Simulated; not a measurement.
# SiC (F-43m): V_C, q = −2, part 2 of 2

Aim: the structure, spin and electronic states of V_C in SiC (F-43m) with charge −2. The model is a cell of 96 host atoms with 1 C taken out.

Plane-wave PAW DFT, r2SCAN; relaxation and single points of a defect supercell at fixed charge in a uniform background.

So far: Set-up; Relaxing the atoms, r2SCAN.

## Step 3: Single point

Level of this step: plane-wave PAW DFT, r2SCAN; single point of a charged defect supercell on the structure relaxed with r2SCAN; PAW set soft_1.

Defect states can disperse in a cell of this size, so the energy is taken again at a 2×2×2 shifted mesh, on the relaxed structure. This run also reports how far each state near the gap is spread.

The sampling is now a 2×2×2 shifted mesh.

qm2.point/input.yaml reads:

```yaml
crystal:
  checkpoint: "../qm2.relax.run"
  host: checkpoint
total_charge: -2
basis:
  ecutwfc: 500
  xc_grid: 2
hamiltonian:
  xc: r2scan
  pseudopotentials: { kind: paw, paw: { folder: soft_1 } }
kpoints:
  mp_grid: { grid: [2, 2, 2], shift: [0.5, 0.5, 0.5] }
scf:
  occupations: { method: fermi_dirac, width: 0.01 }
  max_iter: 100
output:
  forces: true
  eigenvalues: true
  charged_corrections:
    epsilon: 7.06
    static_epsilon: 10.43
    defect_position: [0.416667, 0.5625, 0.5625]
  eigenstates: { localisation: true }
  populations: true
checkpoint:
  read: "../qm2.relax.run"
  write: "../qm2.point.run"
  compress: false
  write_wavefunctions: false
  write_every: 100000
```

Started as:

```sh
dft run input.yaml --threads 4 --pin off --max-ram 15073MiB --backend cpu --events-out ev --progress --plain --runs-dir out
```

Numbers of over 12 decimals in the logs are rounded to 6 here.

The log of the run:

```text
[...]
crystal.checkpoint: the structure is that of <dir>, a `relax` run, at its step 7: its result, under r2scan at a charge of -2 e; 95 atoms read, 0 with a starting moment; crystal.structure_sha256 for this input is
[...]
Crystal: 95 atoms, lattice volume = 992.252 Å³
Basis set: ecut = 500 eV, 25191 PW (Γ), exchange–correlation on 144×180×180 points (8 copies of the dense FFT grid, shifted against one another)
Bands: 286, of which v1, the nominal top of the filled ones, is band 191 counted from 1 (190 counted from 0)
Symmetry: 1 space group operations
[...]
k-points: 4 of 8 (time reversal used)
[...]
SCF iter   8: F=-42504.338478 eV  HF=-42504.338478 eV  |F-HF|=5.64e-8  |Δ(HF+E_count)|=   4.36e-8  Δρ=1.23e-6  dr2=7.53e-8  dr2_τ=6.83e-10  ethr=2.62e-11  ⟨swp⟩=12.0  Hψ=5935  notcnv=0
SCF 1 converged in 8 iterations: F = -42504.338478 eV  dr2 = 7.53e-8
[...]
SCF converged after 8 iterations
Free energy (F): -42504.338478 eV
[...]
Internal energy: -42504.331530 eV  (E = F + TS)
E sigma→0 (E₀):  -42504.335004 eV
Entropy (-TS):   -0.006948 eV (-0.073 meV/atom)
Fermi energy:    11.724909 eV
[...]
--- Forces (eV/Å), atoms counted from 1 ---
  atom   1  Si     0.10157347    -0.00681457    -0.00380607
  atom   2  C     -0.05607830    -0.00455093    -0.00516400
  [... 19 atoms left out ...]
  atom  22  C     -0.07458794    -0.07357127    -0.07707476
  [... 1 atom left out ...]
  atom  24  C      0.05127483    -0.02642305    -0.05660998
  [... 5 atoms left out ...]
  atom  30  C      0.05154537    -0.05805912    -0.02697783
  [... 17 atoms left out ...]
  atom  48  C      0.01491825     0.11878883    -0.09876486
  [... 4 atoms left out ...]
  atom  53  Si     0.31059173    -0.02365060    -0.02588778
  atom  54  Si    -0.25747419    -0.03259102     0.03176229
  [... 4 atoms left out ...]
  atom  59  C      0.01436417    -0.09498988     0.11578837
  atom  60  Si    -0.26102995     0.02973566    -0.03157739
  [... 23 atoms left out ...]
  atom  84  Si     0.25068028     0.00181805     0.00517083
  atom  85  C     -0.07260838     0.10216940     0.10164195
  [... 10 atoms left out ...]
  max |Σ_I F_I| component: 1.26e-2 eV/Å
--- Charged-cell corrections in eV (Makov–Payne, q = -2.000 e, ε = 7.060 of the electrons, 10.430 with the ions) ---
[...]
E_corr1          = +1.165192  (monopole, q²α_M/2εL)
  F Makov-Payne    = n/a  (the rows are of the electrons' constant alone; dft place-levels tells what screens the charge)
[...]
--- Band table (eV) ---
[...]
[... further k-points left out ...]
--- Löwdin populations: 95 sites ---
  site symbol       q [e]
     0     Si      2.9712
     1      C      4.9823
  [... 19 atoms left out ...]
    21      C      4.9350
  [... 1 atom left out ...]
    23      C      4.9766
  [... 5 atoms left out ...]
    29      C      4.9769
  [... 17 atoms left out ...]
    47      C      4.9377
  [... 4 atoms left out ...]
    52     Si      3.3238
    53     Si      3.3024
  [... 4 atoms left out ...]
    58      C      4.9377
    59     Si      3.3025
  [... 23 atoms left out ...]
    83     Si      3.3261
    84      C      4.9372
  [... 10 atoms left out ...]
  spilling = 0.010796 (of n_electrons = 382.000000)
```

Elapsed: 2 min, on 4 threads of Arm Neoverse V2, shared host; peak memory 6.4 GiB; 7.7 min of CPU time.

Under r2SCAN at a 2×2×2 shifted mesh the largest force component on this structure is 0.31 eV/Å, so it isn't at rest in these settings.

From eigenstates.tsv, first k-point; energies on the run's zero. The participation number counts the atoms that a state is spread over, of 95; bands count from 0.

```tsv
spin	band	energy (eV)	occupation	participation	largest share on	share
both	185	8.742	2.00	62.4	C48	0.03
both	186	8.854	2.00	63.3	C71	0.03
both	187	9.046	2.00	65.0	C34	0.03
both	188	9.129	2.00	57.1	C87	0.03
both	189	10.484	2.00	15.3	Si53	0.12
both	190	11.327	2.00	83.0	Si53	0.03
both	191	11.933	0.00	12.6	Si53	0.18
both	192	12.274	0.00	19.5	Si54	0.14
both	193	12.378	0.00	61.7	Si60	0.06
both	194	12.428	0.00	87.1	Si53	0.02
both	195	12.916	0.00	79.7	Si84	0.03
```

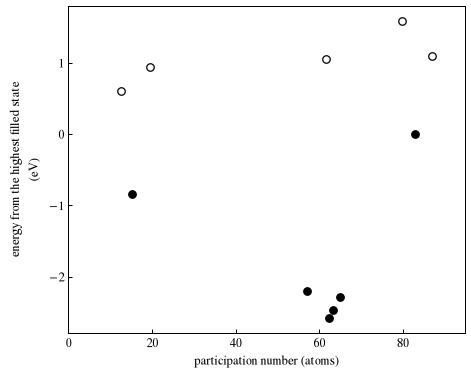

States next to the filling edge at the first k-point: energy against spread. Filled marks are occupied, open marks empty.

Valence electrons by atom (Löwdin), nearest atoms first, with the excess over far atoms of the same element, which can also hold differences between inequivalent host sites (the log counts sites from 0):

```tsv
atom	distance from the centre (Å)	electrons	excess
Si54	1.82	3.302	0.333
Si60	1.82	3.302	0.333
Si84	1.85	3.326	0.356
Si53	1.86	3.324	0.354
C48	2.95	4.938	-0.045
C59	2.96	4.938	-0.045
C85	2.99	4.937	-0.046
C22	3.00	4.935	-0.048
```

From the caveats of place-levels on the r2SCAN run of this state at a 2×2×2 shifted mesh, each cut to its opening words:

- charge −2: it parts from the run at its places by a charge that spreads by about 2.6 Å along one vector (1.3 Å or more is wide), by its potential at epsilon 7.06, taken [...]
- charge −2: its sublattices stand up to 0.0022 Å off the host's, which by the two runs' forces adds about -0.01 eV to its energy against the host's, and moves the band [...]

## Step 4: Results

| Item | Value |
| --- | --- |
| charge | −2 |
| total moment | none, the run has no spin polarisation |
| energy over the lowest state of this charge, uncorrected | 0.05 eV |
| energy gained in the first finished relaxation of this state as set up | 3.74 eV, from the randomly displaced start |
| largest displacement from the ideal sites | 0.23 Å |
| atoms nearest to the centre | Si 1.82, Si 1.82, Si 1.85, Si 1.86, C 2.95, C 2.96, C 2.99, C 3.00 Å |
| states at the filling edge | filled in part |

At charge −2 the cell relaxes by 3.74 eV from its start (a figure that depends in part on that start) in its first finished relaxation; after the last one (r2SCAN) atoms stand up to 0.23 Å from the ideal sites. place-levels (r2SCAN) holds charge −2 at 2 μB (lowest) and 0 μB (0.02 eV over the lowest), and puts (−1/−2) at 1.70 eV (with band filling) (no change of the lowest state) above the valence top, with a gap of 1.70 eV. Another run of this charge, with another spin or start, lies 0.05 eV lower under r2SCAN at a 2×2×2 shifted mesh, a margin that sampling or further relaxation can turn. The energy fell by 3.735 eV from the randomly displaced start; against the sites as typed, Si60 ends farthest off, by 0.23 Å, once the mean shift is taken out. Under r2SCAN at a 2×2×2 shifted mesh, some levels at the filling edge are filled in part, under a smearing of 0.01 eV. Keep in mind: r2SCAN makes the gap too small and tends to spread out bound carriers; force components of up to 0.31 eV/Å remain in a run at the final settings.

[Logs are printed without paths, hosts, clocks, repeated set-up lines and the standing remarks that a program may print on its own settings, such as how far it seeks lower states.]

[Hosts, paths, dates, database ids (printed as entryN), source tags and the programs' standing remarks are cut or masked in the printed files.]

[A defect's name tells the site on which it was built; relaxed atoms can leave that site.]

[For some hosts the program warned that the k-mesh of the response run may be too coarse for force constants and the static dielectric constant; such warnings are not shown here.]
